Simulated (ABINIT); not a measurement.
# The crystal structure of InBi

InBi, tetragonal, space group P4/nmm (No. 129), with a = 4.933 Å and c = 4.829 Å. This is the relaxed structure, by PBE with D3(BJ) dispersion in ABINIT.

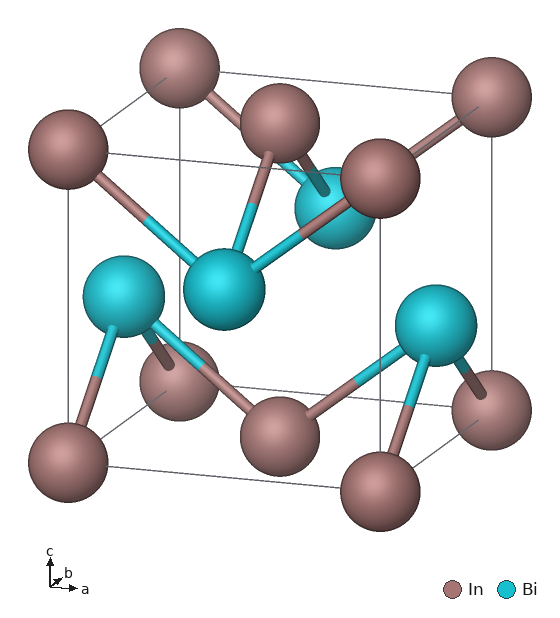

The frame is the conventional cell.

Each In has four Bi neighbours, 3.13 Å away, at the corners of a tetrahedron. Each Bi has four In neighbours, 3.13 Å away.

With 2 formula units in a cell of 117.5 Å³ the density is 9.15 g/cm³.

Run time: 9.6 min on 4 MPI ranks of Arm Neoverse V1, shared host (ABINIT, relax cell and atoms, PBE+D3(BJ), InBi, 4 atoms, k-mesh 6×6×6, cutoff 544.2 eV).
